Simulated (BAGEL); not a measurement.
**NCO (nco radical): ROHF/cc-pVTZ (density fitting with qzvpp-jkfit)**

What is the vertical doublet–quartet gap of NCO (nco radical) at ROHF/cc-pVTZ (density fitting with qzvpp-jkfit)? 

The results are computed with BAGEL 1.2.2.

2 further runs of the same task are left out: 2 that didn't finish.

**What was measured.**

NIST CCCBDB quotes, for the gas: dipole moment 0.64 D.

How close the calculation comes is told below.

### Step 1. The structure to begin with

NCO has 3 atoms, charge 0, and is taken as a doublet. As SMILES, `[N]=C=O`. Geometry: relaxed at PBE0-D4/def2-TZVP.

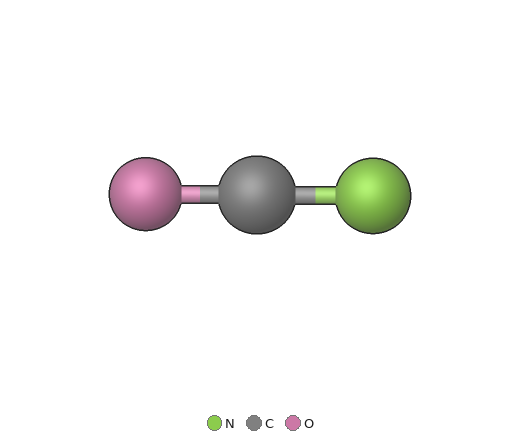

The structure, seen from a chosen angle (nitrogen green, carbon grey, oxygen pink).

### Step 2. The energy at ROHF/cc-pVTZ (density fitting with qzvpp-jkfit)

File hf.json:

```json
{ "bagel" : [

{
  "title" : "molecule",
  "basis" : "cc-pvtz.json",
  "df_basis" : "qzvpp-jkfit",
  "angstrom" : true,
  "geometry" : [
    { "atom" : "N", "xyz" : [    0.968200,    0.423100,    0.579200 ] },
    { "atom" : "C", "xyz" : [   -0.013800,   -0.006000,   -0.008300 ] },
    { "atom" : "O", "xyz" : [   -0.954400,   -0.417100,   -0.571000 ] }
  ]
},
{ "title" : "rohf", "nopen" : 1 },
{ "title" : "print", "file" : "orbitals.molden", "orbitals" : true }

]}
```

The basis set cc-pVTZ is read from a file made from the Basis Set Exchange's data (not shown).

The run is started by

```bash
$ BAGEL_NUM_THREADS=1 BAGEL hf.json > hf.out
```

The log of the run:

```text
* using 1 threads per process

  ===============================================================
  ===============================================================

  *** Geometry ***

  { "atom" : "N", "xyz" : [      1.829633,      0.799543,      1.094529 ] },
  { "atom" : "C", "xyz" : [     -0.026078,     -0.011338,     -0.015685 ] },
  { "atom" : "O", "xyz" : [     -1.803555,     -0.788205,     -1.079034 ] },

  Number of auxiliary basis functions:      229

  Since a DF basis is specified, we compute 2- and 3-index integrals:
    o Being stored without compression. Storage requirement is 0.015 GB

  Number of basis functions:       90
  Number of electrons      :       21

    * METHOD: MOLECULE                             0.06

  *** Open-shell HF ***

  === Nuclear Repulsion ===
    52.2688804561

      * DIIS with orbital gradients will be used.

  === ROHF iteration (cc-pvtz.json) ===
      0       -167.06576459          0.03852260           0.03
      1       -167.11818894          0.03089417           0.03
      2       -167.13819235          0.02435973           0.03
      3       -167.17932315          0.00225485           0.03
      4       -167.17960991          0.00109299           0.03
      5       -167.17988125          0.00043280           0.03
      6       -167.17998017          0.00019418           0.03
      7       -167.18003799          0.00005681           0.03
      8       -167.18006537          0.00001939           0.03
      9       -167.18007132          0.00000730           0.03
     10       -167.18007172          0.00000324           0.03
     11       -167.18007186          0.00000228           0.03
     12       -167.18007186          0.00000077           0.03
     13       -167.18007187          0.00000026           0.03
     14       -167.18007185          0.00000012           0.03
     15       -167.18007185          0.00000007           0.03
     16       -167.18007185          0.00000003           0.03
     17       -167.18007185          0.00000002           0.03
     18       -167.18007185          0.00000001           0.03
    * SCF iteration converged.

    * S^2 (ROHF) is 0.7500

    * Permanent dipole moment:
           (    0.100235,     0.043737,     0.059990) a.u.

    * METHOD: ROHF                                 0.62

    * METHOD: PRINT                                0.01

  ===============================================================
```

Wall time 0.84 s (1 thread of Arm Neoverse V2, shared host).

### Step 3. The quartet

Changes to hf.json since step 2:

```diff
@@ -6,3 +6,3 @@
   "df_basis" : "qzvpp-jkfit",
-  "angstrom" : true,
+  "angstrom" : "true",
   "geometry" : [
@@ -13,4 +13,11 @@
 },
-{ "title" : "rohf", "nopen" : 1 },
-{ "title" : "print", "file" : "orbitals.molden", "orbitals" : true }
+{
+  "title" : "rohf",
+  "nopen" : 3
+},
+{
+  "title" : "print",
+  "file" : "orbitals.molden",
+  "orbitals" : "true"
+}
```

The basis set cc-pVTZ is read from a file made from the Basis Set Exchange's data (not shown).

The run is started by

```bash
$ BAGEL_NUM_THREADS=1 BAGEL hf.json > hf.out
```

The log of the run:

```text
* using 1 threads per process

  ===============================================================
  ===============================================================

  *** Geometry ***

  { "atom" : "N", "xyz" : [      1.829633,      0.799543,      1.094529 ] },
  { "atom" : "C", "xyz" : [     -0.026078,     -0.011338,     -0.015685 ] },
  { "atom" : "O", "xyz" : [     -1.803555,     -0.788205,     -1.079034 ] },

  Number of auxiliary basis functions:      229

  Since a DF basis is specified, we compute 2- and 3-index integrals:
    o Being stored without compression. Storage requirement is 0.015 GB

  Number of basis functions:       90
  Number of electrons      :       21

    * METHOD: MOLECULE                             0.06

  *** Open-shell HF ***

  === Nuclear Repulsion ===
    52.2688804561

      * DIIS with orbital gradients will be used.

  === ROHF iteration (cc-pvtz.json) ===
      0       -166.83993779          0.03414684           0.03
      1       -166.87147874          0.03408442           0.03
      2       -166.88353735          0.02957427           0.03
      3       -166.95403430          0.00258291           0.03
      4       -166.95454392          0.00100151           0.03
      5       -166.95506913          0.00044211           0.03
      6       -166.95519542          0.00011639           0.03
      7       -166.95529634          0.00003062           0.03
      8       -166.95530793          0.00001408           0.03
      9       -166.95530646          0.00000704           0.03
     10       -166.95530575          0.00000426           0.03
     11       -166.95530610          0.00000302           0.03
     12       -166.95530596          0.00000227           0.03
     13       -166.95530611          0.00000165           0.03
     14       -166.95530624          0.00000067           0.03
     15       -166.95530628          0.00000027           0.03
     16       -166.95530623          0.00000015           0.03
     17       -166.95530622          0.00000007           0.03
     18       -166.95530621          0.00000003           0.03
     19       -166.95530621          0.00000002           0.03
     20       -166.95530622          0.00000001           0.03
    * SCF iteration converged.

    * S^2 (ROHF) is 3.7500

    * Permanent dipole moment:
           (   -0.351982,    -0.153578,    -0.210659) a.u.

    * METHOD: ROHF                                 0.69

    * METHOD: PRINT                                0.01

  ===============================================================
```

Run time: 0.92 s. Hardware: 1 thread of Arm Neoverse V2, shared host.

### Step 4. What came out

At ROHF/cc-pVTZ (density fitting with qzvpp-jkfit):

```
                                        quantity          value
                           doublet: total energy  -167.18007 Eh
                          doublet: dipole moment         0.32 D
                                   doublet: ⟨S²⟩          0.750
                           quartet: total energy  -166.95531 Eh
                          quartet: dipole moment         1.11 D
                                   quartet: ⟨S²⟩          3.750
vertical energy of the quartet above the doublet       6.116 eV
```

**Reading.** At this shape the quartet lies 6.12 eV (590 kJ/mol) above the doublet. Experiment gives 0.64 D for the dipole moment (NIST CCCBDB), so the computed value is 0.32 D (50 %) too low.
